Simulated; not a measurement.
# How AlAs expands on heating

AlAs, cubic, space group F4̄3m (No. 216), with a = 5.665 Å. Computed with PBE+D3(BJ) phonons from the program in the quasi-harmonic approximation.

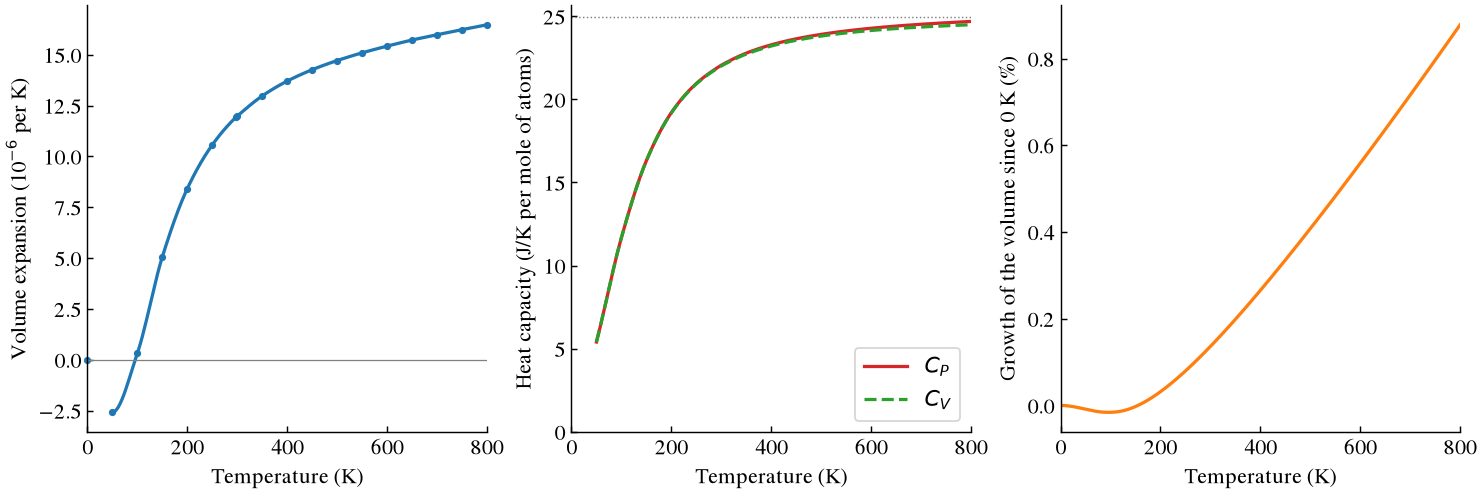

At 300 K the volume grows by 12.0 × 10⁻⁶ per kelvin, which is 4.0 × 10⁻⁶ for a length. Below about 90 K the coefficient is negative: there the crystal contracts as it warms. At 800 K the heat capacity at constant pressure exceeds that at constant volume by 0.2 J/K per mole of atoms. From 0 to 800 K the volume grows by 0.88 % in all. The quasi-harmonic approximation behind this lets the phonons depend on the volume and on nothing else, which fails near melting.

Run time: 4.5 min on 4 threads of Intel Xeon Platinum 8559C (Emerald Rapids), shared host (DFPT phonons and thermal expansion, PBE+D3(BJ), AlAs, 2 atoms, k-mesh 8×8×8, cutoff 487.2 eV, q-mesh 4×4×4).
